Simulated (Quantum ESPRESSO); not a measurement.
The O K edge of atom 2 in GdO (F-43m), with 4 Gd at 2.34 Å (tetrahedral, site symmetry -43m), was computed in 2 ways: excited-electron core hole (neutral cell) and no core hole. Program and functional: Quantum ESPRESSO XSpectra, LDA, without spin-orbit coupling, Lorentzian half width 0.3 eV up to 4 eV, rising linearly to 2.5 eV at 25 eV; cells of 2 and 8 atoms (the run without a hole in the smaller).

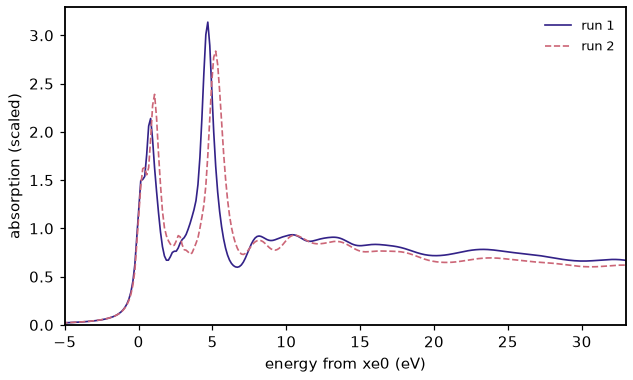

Each run is counted from its own lowest empty level or Fermi level and scaled to a mean of 1 over its first 20 eV.

Question: Which run is which?

Run 1: excited-electron core hole (neutral cell) (area from −2 to 6 eV 8.9, main maxima 0.8 eV (2.14), 4.7 eV (3.14), 10.4 eV (0.93) and 23.4 eV (0.78)). Run 2: no core hole (area from −2 to 6 eV 9.2, main maxima 0.4 eV (1.63), 1.1 eV (2.39), 5.2 eV (2.84) and 10.6 eV (0.93)). With each curve scaled to its own mean, the area from −2 to 6 eV with the hole is 8.9 against 9.2, and the centre of weight from −1 to 20 eV moves by +0.2 eV (first and strongest maxima below 20 eV: 0.4 eV (1.63), 1.1 eV (2.39) and 5.2 eV (2.84) without the hole, 0.8 eV (2.14), 4.7 eV (3.14) and 10.4 eV (0.93) with it); the shape changes all the same, by 32 % r.m.s.

Wall times in the study that this comes from, which may hold more runs than are used here (LDA, GdO, cutoff 50 Ry), on shared hosts:

| program | run | atoms | k-mesh | core hole | hardware | wall time |
| --- | --- | --- | --- | --- | --- | --- |
| Quantum ESPRESSO's pw.x | SCF | 2 | 9×9×9 | – | 4 MPI ranks of Intel Xeon Platinum 8375C at 2.90GHz (Ice Lake) | 5.7 s |
| Quantum ESPRESSO's xspectra.x | a stored spectrum broadened anew | 2 | 9×9×9 | – | 1 thread of Intel Xeon Platinum 8375C at 2.90GHz (Ice Lake) | 7.3 s |
| Quantum ESPRESSO's pw.x | SCF | 8 | 5×5×5 | XCH | 4 MPI ranks of Intel Xeon Platinum 8375C at 2.90GHz (Ice Lake) | 29 s |
| Quantum ESPRESSO's xspectra.x | a stored spectrum broadened anew | 8 | 6×6×6 | XCH | 1 thread of Intel Xeon Platinum 8375C at 2.90GHz (Ice Lake) | 3 s |

Each time is that of one step. Some steps read the files of earlier runs, which need not all be listed here.

[Hosts, paths, dates, database ids (printed as entryN), source tags and the programs' standing remarks are cut or masked in the printed files.]

[Lists of maxima count a maximum above −3 eV only where it reaches 4 % of the highest in the window and stands out from its surroundings by 2 % of it (1.5 % where it reaches 55 %); shoulders and weaker maxima are passed over, and of the rest the first, up to two pre-edge ones and the few strongest are named.]

[This study's Quantum ESPRESSO runs used version 7.5.]
